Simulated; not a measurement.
# CHSi2 (doublet): one geometry, many settings

Aim: run CHSi2 (doublet) at one geometry under a spread of methods and options, and see what each costs and gives.

The runs use an electronic-structure code, Gaussian basis; the settings change from run to run.

21 further runs of the same task are left out: 7 that didn't finish, 14 set aside as unsound or not needed.

**1. What is computed**

The geometry is a PBE0/def2-TZVP stationary point (not a proven minimum).

4 atoms, charge 0, spin multiplicity 2.

Atoms are counted from 1 here; the program's logs count them from 0.

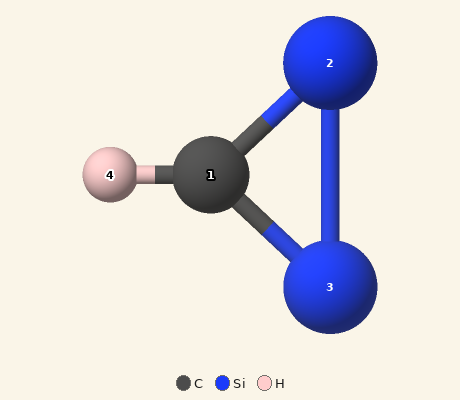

The structure; carbon dark grey, silicon blue, hydrogen pink; atoms are numbered from 1 in the order of the file.

**2. HF/cc-pVDZ**

File in.yaml:

```yaml
crystal:
  periodic: [false, false, false]
  atoms:
    - {symbol: C, position_ang: [0.000000, -1.033304, 0.000000]}
    - {symbol: Si, position_ang: [0.000000, 0.258963, 1.213707]}
    - {symbol: Si, position_ang: [0.000000, 0.258963, -1.213707]}
    - {symbol: H, position_ang: [0.000000, -2.118684, 0.000000]}
basis:
  gaussian: {orbitals: cc-pVDZ, fitting: {mean_field: def2-universal-jkfit}}
magnetization: {spin_polarized: true, initial_magnetization: 1}
hamiltonian: {xc: hf, pseudopotentials: {relativity: none}}
scf: {lower_state_search: off}
output: {orbitals: {seedname: orbitals}}
```

Started as:

```sh
$ dft run in.yaml --threads 1 --pin off --events-out ev --progress --plain --max-ram 2393MiB
```

The log of the run:

```text
Functional definition: HF
  name "HF"
  cite "Fock, Z. Phys. 61, 126 (1930) doi:10.1007/BF01340294"
  parent pbe
  exchange = exact_x
  correlation = 0
these checks for a lower state are left out or cut short: stability, starts, cluster_reference, orbital_swaps, neighbouring_geometries, increment
349 factors; integrals over basis functions are off by at most 2.4e-1 eV
mean field evaluation 1: about -16765.3415 eV, gradient 2.1e1 eV
mean field evaluation 2: about -16766.7359 eV, gradient 1.5e1 eV
mean field evaluation 4: about -16768.0560 eV, gradient 5.5e-1 eV
mean field evaluation 8: about -16768.0715 eV, gradient 2.5e-6 eV
mean field -16768.07153841 eV, -616.2152632295 hartree, gradient 2.5e-6 eV, S^2 0.799711; 0 other end points of the search recorded, 0 dependent functions left out
reference -16768.07153841 eV, -616.2152632295 hartree; 18, 17 occupied and 37, 38 virtual orbitals, 349 factors
Total energy: -16768.07153841 eV, -616.2152632295 hartree
Checks for a lower state left out: stability, starts, cluster_reference, orbital_swaps, neighbouring_geometries, increment
```

Wall time 0.92 s (1 thread of Intel Xeon at 2.50GHz, shared host).

From the report: ⟨S²⟩ of the determinant 0.800 (pure doublet: 0.75).

**3. MP2 on ROHF/cc-pVDZ**

File in.yaml:

```yaml
crystal:
  periodic: [false, false, false]
  atoms:
    - {symbol: C, position_ang: [0.000000, -1.033304, 0.000000]}
    - {symbol: Si, position_ang: [0.000000, 0.258963, 1.213707]}
    - {symbol: Si, position_ang: [0.000000, 0.258963, -1.213707]}
    - {symbol: H, position_ang: [0.000000, -2.118684, 0.000000]}
basis:
  gaussian: {orbitals: cc-pVDZ}
magnetization: {spin_polarized: false, initial_magnetization: 1}
correlation: {method: mp2, electrons: outside_noble_gas}
output: {forces: true}
```

The command is unchanged.

The log of the run, shortened:

```text
Functional definition: HF
  name "HF"
  cite "Fock, Z. Phys. 61, 126 (1930) doi:10.1007/BF01340294"
  parent pbe
[...]
546 factors; integrals over basis functions are off by at most 1.5e-3 eV
[...]
mean field -16767.91183497 eV, -616.2093942362 hartree, gradient 2.1e-6 eV, S^2 0.750000; 4 other end points of the search recorded, 0 dependent functions left out
[...]
11 core orbitals not correlated: weight in the atoms' cores, before any rotation towards them, 1.000 or more for the frozen orbitals, at most 0.000 for the correlated occupied ones
reference -16767.91183497 eV, -616.2093942362 hartree; 7, 6 occupied and 37, 38 virtual orbitals, 546 factors
second order -7.73697572 eV of doubles, -0.06728754 eV of singles
[...]
Total energy: -16775.71609823 eV, -616.4961956211 hartree
Atom 0 at     0.000000    -1.033304     0.000000 Å, force     0.000000    -0.596419     0.000000 eV/Å
Atom 1 at     0.000000     0.258963     1.213707 Å, force    -0.000000     0.534186     0.812884 eV/Å
Atom 2 at     0.000000     0.258963    -1.213707 Å, force    -0.000000     0.534186    -0.812884 eV/Å
Atom 3 at     0.000000    -2.118684     0.000000 Å, force     0.000000    -0.471954    -0.000000 eV/Å
Dipole moment:    -0.000000    -0.206911    -0.000000 e Å
```

Run time: 10 s. Hardware: 1 thread of Intel Xeon at 2.50GHz, shared host.

**4. BCCD(T) on ROHF/cc-pVDZ**

Edit in.yaml of step 3 so:

```diff
@@ -10,3 +10,2 @@
 magnetization: {spin_polarized: false, initial_magnetization: 1}
-correlation: {method: mp2, electrons: outside_noble_gas}
-output: {forces: true}
+correlation: {method: bccd_t, electrons: valence}
```

Same command.

The log of the run, shortened:

```text
Functional definition: HF
  name "HF"
  cite "Fock, Z. Phys. 61, 126 (1930) doi:10.1007/BF01340294"
  parent pbe
[...]
546 factors; integrals over basis functions are off by at most 1.5e-3 eV
[...]
mean field -16767.91183497 eV, -616.2093942362 hartree, gradient 2.1e-6 eV, S^2 0.750000; 5 other end points of the search recorded, 0 dependent functions left out
[...]
determinant -16767.91183497 eV, -616.2093942362 hartree, with singles and doubles -16776.52645747 eV, -616.5259757738 hartree
determinant -16766.21168143 eV, -616.1469147460 hartree, with singles and doubles -16775.18760862 eV, -616.4767739861 hartree
determinant -16766.01431249 eV, -616.1396615712 hartree, with singles and doubles -16774.21819610 eV, -616.4411487331 hartree
determinant -16765.26764629 eV, -616.1122220945 hartree, with singles and doubles -16774.10771335 eV, -616.4370885671 hartree
11 core orbitals not correlated: weight in the atoms' cores, before any rotation towards them, 1.000 or more for the frozen orbitals, at most 0.000 for the correlated occupied ones
reference -16767.91183497 eV, -616.2093942362 hartree; 7, 6 occupied and 37, 38 virtual orbitals, 546 factors
second order -7.73697572 eV of doubles, -0.06728754 eV of singles
cycle   1  -8.59939870 eV  change    1.5e-2 eV  update   5.9e-3
[...]
cycle   9  -8.60060844 eV  change   -2.6e-6 eV  update   1.2e-5
perturbative correction -0.45638859 eV, -0.0167719714 hartree
Total energy: -16776.96883200 eV, -616.5422327380 hartree
```

It took 21 s on 1 thread of Intel Xeon at 2.50GHz, shared host.

From the report: correlation -9.0570 eV; largest double amplitude 0.09.

**5. MP2 on ROHF/cc-pVDZ**

Edit in.yaml of step 4 so:

```diff
@@ -10,2 +10,2 @@
 magnetization: {spin_polarized: false, initial_magnetization: 1}
-correlation: {method: bccd_t, electrons: valence}
+correlation: {method: mp2, electrons: valence}
```

Same command.

The log of the run, shortened:

```text
Functional definition: HF
  name "HF"
  cite "Fock, Z. Phys. 61, 126 (1930) doi:10.1007/BF01340294"
  parent pbe
[...]
546 factors; integrals over basis functions are off by at most 1.5e-3 eV
[...]
mean field -16767.91183497 eV, -616.2093942362 hartree, gradient 2.1e-6 eV, S^2 0.750000; 4 other end points of the search recorded, 0 dependent functions left out
[...]
11 core orbitals not correlated: weight in the atoms' cores, before any rotation towards them, 1.000 or more for the frozen orbitals, at most 0.000 for the correlated occupied ones
reference -16767.91183497 eV, -616.2093942362 hartree; 7, 6 occupied and 37, 38 virtual orbitals, 546 factors
second order -7.73697572 eV of doubles, -0.06728754 eV of singles
Total energy: -16775.71609823 eV, -616.4961956211 hartree
```

Run time: 7 s. Hardware: 1 thread of Intel Xeon at 2.50GHz, shared host.

**6. BCCD(T) on UHF/cc-pVDZ**

Edit in.yaml of step 5 so:

```diff
@@ -9,3 +9,3 @@
   gaussian: {orbitals: cc-pVDZ}
-magnetization: {spin_polarized: false, initial_magnetization: 1}
-correlation: {method: mp2, electrons: valence}
+magnetization: {spin_polarized: true, initial_magnetization: 1}
+correlation: {method: bccd_t, electrons: outside_noble_gas}
```

Launched as before.

The log of the run, shortened:

```text
Functional definition: HF
  name "HF"
  cite "Fock, Z. Phys. 61, 126 (1930) doi:10.1007/BF01340294"
  parent pbe
[...]
546 factors; integrals over basis functions are off by at most 1.5e-3 eV
[...]
mean field -16768.07248917 eV, -616.2152981691 hartree, gradient 2.3e-6 eV, S^2 0.799696; 13 other end points of the search recorded, 0 dependent functions left out
determinant -16768.07248917 eV, -616.2152981691 hartree, with singles and doubles -16776.53246054 eV, -616.5261963826 hartree
determinant -16766.47637360 eV, -616.1566420040 hartree, with singles and doubles -16775.19830198 eV, -616.4771669601 hartree
determinant -16766.08205477 eV, -616.1421510542 hartree, with singles and doubles -16774.22033969 eV, -616.4412275088 hartree
determinant -16765.77502952 eV, -616.1308680845 hartree, with singles and doubles -16774.11334452 eV, -616.4372955087 hartree
determinant -16765.35777077 eV, -616.1155341083 hartree, with singles and doubles -16773.32546304 eV, -616.4083413982 hartree
determinant -16764.99820039 eV, -616.1023201406 hartree, with singles and doubles -16773.31376888 eV, -616.4079116458 hartree
determinant -16764.92879965 eV, -616.0997697101 hartree, with singles and doubles -16773.25288404 eV, -616.4056741693 hartree
determinant -16764.58304777 eV, -616.0870635631 hartree, with singles and doubles -16772.36351968 eV, -616.3729906318 hartree
11 core orbitals not correlated: weight in the atoms' cores, before any rotation towards them, 1.000 or more for the frozen orbitals, at most 0.000 for the correlated occupied ones
reference -16768.07248917 eV, -616.2152981691 hartree; 7, 6 occupied and 37, 38 virtual orbitals, 546 factors
second order -7.58375065 eV of doubles, -0.00000000 eV of singles
cycle   1  -8.43782199 eV  change    2.2e-2 eV  update   7.2e-3
[...]
cycle  10  -8.44002898 eV  change    4.6e-7 eV  update   7.4e-6
perturbative correction -0.45637767 eV, -0.0167715699 hartree
Total energy: -16776.96889581 eV, -616.5422350832 hartree
```

It took 28 s on 1 thread of Intel Xeon at 2.50GHz, shared host.

From the report: ⟨S²⟩ of the determinant 0.800 (pure doublet: 0.75); correlation -8.8964 eV; largest double amplitude 0.09.

**7. CCSD(T) on ROHF/cc-pVDZ**

Edit in.yaml of step 6 so:

```diff
@@ -8,4 +8,4 @@
 basis:
-  gaussian: {orbitals: cc-pVDZ}
-magnetization: {spin_polarized: true, initial_magnetization: 1}
-correlation: {method: bccd_t, electrons: outside_noble_gas}
+  gaussian: {orbitals: cc-pVDZ, fitting: {mean_field: def2-universal-jkfit}}
+magnetization: {spin_polarized: false, initial_magnetization: 1}
+correlation: {method: ccsd_t, electrons: outside_noble_gas}
```

The command is unchanged.

The log of the run, shortened:

```text
Functional definition: HF
  name "HF"
  cite "Fock, Z. Phys. 61, 126 (1930) doi:10.1007/BF01340294"
  parent pbe
[...]
349 factors; integrals over basis functions are off by at most 2.4e-1 eV
[...]
mean field -16767.91086923 eV, -616.2093587459 hartree, gradient 6.6e-7 eV, S^2 0.750000; 5 other end points of the search recorded, 0 dependent functions left out
[...]
determinant -16767.91086923 eV, -616.2093587459 hartree, with singles and doubles -16776.52645354 eV, -616.5259756296 hartree
determinant -16766.21075485 eV, -616.1468806950 hartree, with singles and doubles -16775.18744894 eV, -616.4767681183 hartree
determinant -16766.01358333 eV, -616.1396347751 hartree, with singles and doubles -16774.21808483 eV, -616.4411446443 hartree
determinant -16765.26654225 eV, -616.1121815220 hartree, with singles and doubles -16774.10753836 eV, -616.4370821362 hartree
11 core orbitals not correlated: weight in the atoms' cores, before any rotation towards them, 1.000 or more for the frozen orbitals, at most 0.000 for the correlated occupied ones
reference -16767.91086923 eV, -616.2093587459 hartree; 7, 6 occupied and 37, 38 virtual orbitals, 349 factors
second order -7.73601020 eV of doubles, -0.06728581 eV of singles
cycle   1  -8.61521002 eV  change    3.7e-4 eV  update   1.0e-3
[...]
cycle   8  -8.61525940 eV  change    1.8e-6 eV  update   2.0e-6
perturbative correction -0.43925764 eV, -0.0161424205 hartree
Total energy: -16776.96538627 eV, -616.5421061099 hartree
```

Wall time 16 s (1 thread of Intel Xeon at 2.50GHz, shared host).

From the report: correlation -9.0545 eV; T1 0.022; largest double amplitude 0.09.

**8. CCSD(T) on UHF/cc-pVDZ**

Edit in.yaml of step 7 so:

```diff
@@ -8,4 +8,5 @@
 basis:
-  gaussian: {orbitals: cc-pVDZ, fitting: {mean_field: def2-universal-jkfit}}
-magnetization: {spin_polarized: false, initial_magnetization: 1}
+  gaussian: {orbitals: cc-pVDZ}
+magnetization: {spin_polarized: true, initial_magnetization: 1}
 correlation: {method: ccsd_t, electrons: outside_noble_gas}
+scf: {lower_state_search: off}
```

Same command.

The log of the run, shortened:

```text
Functional definition: HF
  name "HF"
  cite "Fock, Z. Phys. 61, 126 (1930) doi:10.1007/BF01340294"
  parent pbe
[...]
546 factors; integrals over basis functions are off by at most 1.5e-3 eV
[...]
mean field -16768.07248917 eV, -616.2152981691 hartree, gradient 2.3e-6 eV, S^2 0.799696; 0 other end points of the search recorded, 0 dependent functions left out
11 core orbitals not correlated: weight in the atoms' cores, before any rotation towards them, 1.000 or more for the frozen orbitals, at most 0.000 for the correlated occupied ones
reference -16768.07248917 eV, -616.2152981691 hartree; 7, 6 occupied and 37, 38 virtual orbitals, 546 factors
second order -7.58375065 eV of doubles, -0.00000000 eV of singles
cycle   1  -8.02382784 eV  change   -4.4e-1 eV  update   9.7e-2
[...]
cycle  12  -8.45999837 eV  change    2.1e-6 eV  update   6.7e-6
perturbative correction -0.43125024 eV, -0.0158481539 hartree
Total energy: -16776.96373777 eV, -616.5420455287 hartree
Checks for a lower state left out: stability, starts, cluster_reference, orbital_swaps, neighbouring_geometries, increment
```

It took 3.9 s on 1 thread of Intel Xeon at 2.50GHz, shared host.

From the report: ⟨S²⟩ of the determinant 0.800 (pure doublet: 0.75); correlation -8.8912 eV; T1 0.024; largest double amplitude 0.09.

**9. BCCD/6-31G**

Edit in.yaml of step 8 so:

```diff
@@ -8,5 +8,5 @@
 basis:
-  gaussian: {orbitals: cc-pVDZ}
+  gaussian: {orbitals: 6-31G}
 magnetization: {spin_polarized: true, initial_magnetization: 1}
-correlation: {method: ccsd_t, electrons: outside_noble_gas}
-scf: {lower_state_search: off}
+hamiltonian: {xc: {name: PBE0}, pseudopotentials: {relativity: scalar}}
+correlation: {method: bccd, electrons: outside_noble_gas}
```

Launched as before.

The log of the run, shortened:

```text
Functional definition: PBE0
  name "PBE0"
  cite "Adamo & Barone, J. Chem. Phys. 110, 6158 (1999) doi:10.1063/1.478522"
  cite "Perdew, Burke & Ernzerhof, Phys. Rev. Lett. 77, 3865 (1996) doi:10.1103/PhysRevLett.77.3865"
  parent pbe
[...]
445 factors; integrals over basis functions are off by at most 2.4e-4 eV
[...]
mean field -16825.08467993 eV, -618.3104575352 hartree, gradient 1.8e-6 eV, S^2 0.757797; 3 other end points of the search recorded, 0 dependent functions left out
11 core orbitals not correlated: weight in the atoms' cores, before any rotation towards them, 1.000 or more for the frozen orbitals, at most 0.000 for the correlated occupied ones
reference -16794.96209133 eV, -617.2034728223 hartree; 7, 6 occupied and 19, 20 virtual orbitals, 445 factors
second order -5.07041219 eV of doubles, -0.17757741 eV of singles
cycle   1  -5.24239207 eV  change   -3.2e-3 eV  update   8.5e-2
[...]
cycle  11  -5.53121034 eV  change    3.2e-6 eV  update   1.3e-5
Total energy: -16800.49330167 eV, -617.4067410530 hartree
Relativity: scalar
```

It took 8 s on 1 thread of Intel Xeon at 2.50GHz, shared host.

From the report: ⟨S²⟩ of the determinant 0.758 (pure doublet: 0.75); correlation -5.5312 eV; largest double amplitude 0.11.

**10. MP2 on UHF/cc-pVDZ**

Edit in.yaml of step 9 so:

```diff
@@ -8,5 +8,6 @@
 basis:
-  gaussian: {orbitals: 6-31G}
+  gaussian: {orbitals: cc-pVDZ, point_charges: [{charge: 1.00, position_ang: [4.106, -0.171, 0.086]}]}
 magnetization: {spin_polarized: true, initial_magnetization: 1}
-hamiltonian: {xc: {name: PBE0}, pseudopotentials: {relativity: scalar}}
-correlation: {method: bccd, electrons: outside_noble_gas}
+correlation: {method: mp2, electrons: outside_noble_gas}
+scf: {lower_state_search: off}
+output: {forces: true}
```

Launched as before.

The log of the run, shortened:

```text
Functional definition: HF
  name "HF"
  cite "Fock, Z. Phys. 61, 126 (1930) doi:10.1007/BF01340294"
  parent pbe
[...]
546 factors; integrals over basis functions are off by at most 1.4e-3 eV
[...]
mean field -16768.17767966 eV, -616.2191638485 hartree, gradient 2.3e-6 eV, S^2 0.800028; 0 other end points of the search recorded, 0 dependent functions left out
11 core orbitals not correlated: weight in the atoms' cores, before any rotation towards them, 1.000 or more for the frozen orbitals, at most 0.000 for the correlated occupied ones
reference -16768.17767966 eV, -616.2191638485 hartree; 7, 6 occupied and 37, 38 virtual orbitals, 546 factors
second order -7.57497012 eV of doubles, -0.00000000 eV of singles
[...]
Total energy: -16775.75264978 eV, -616.4975388659 hartree
Atom 0 at     0.000000    -1.033304     0.000000 Å, force     0.296839    -0.607878     0.008034 eV/Å
Atom 1 at     0.000000     0.258963     1.213707 Å, force    -0.012492     0.548842     0.954696 eV/Å
Atom 2 at     0.000000     0.258963    -1.213707 Å, force    -0.019602     0.558878    -0.963042 eV/Å
Atom 3 at     0.000000    -2.118684     0.000000 Å, force    -0.156590    -0.508419     0.000475 eV/Å
Dipole moment:    -0.312362    -0.192266    -0.012980 e Å
Checks for a lower state left out: starts, cluster_reference, orbital_swaps, neighbouring_geometries, increment
```

Wall time 3.7 s (1 thread of Intel Xeon at 2.50GHz, shared host).

From the report: ⟨S²⟩ of the determinant 0.800 (pure doublet: 0.75).

**11. All runs side by side**

Where basis and cores are those of an earlier UCCSDT(Q)/cc-pVDZ run (-16777.0378 eV), and the state is the same kind, the miss against it is given.

```csv
level,correlated,functions,energy (eV),from UCCSDT(Q) (meV),time
HF/cc-pVDZ,,55,-16768.0715,,0.92 s
MP2 on ROHF/cc-pVDZ,outside noble gas,55,-16775.7161,1321.7,10 s
BCCD(T) on ROHF/cc-pVDZ,valence,55,-16776.9688,69.0,21 s
MP2 on ROHF/cc-pVDZ,valence,55,-16775.7161,1321.7,7 s
BCCD(T) on UHF/cc-pVDZ,outside noble gas,55,-16776.9689,68.9,28 s
CCSD(T) on ROHF/cc-pVDZ,outside noble gas,55,-16776.9654,72.4,16 s
CCSD(T) on UHF/cc-pVDZ,outside noble gas,55,-16776.9637,74.1,3.9 s
"BCCD/6-31G (on PBE0 orbitals, relativity set)",outside noble gas,37,-16800.4933,,8 s
MP2 on UHF/cc-pVDZ (beside a point charge),outside noble gas,55,-16775.7526,,3.7 s
```

**12. Summary of results**

| quantity | value |
| --- | --- |
| runs | 9 |
| quickest | HF/cc-pVDZ, 0.92 s |
| slowest | BCCD(T) on UHF/cc-pVDZ, 28 s |

What this shows: Total energies in different bases, with other cores or another treatment of relativity can't be set against each other. BCCD(T) on UHF/cc-pVDZ took 30 times as long as HF/cc-pVDZ; the jobs differ in more than the method. Among the correlated runs with a miss given, it spans +69 to +1322 meV.
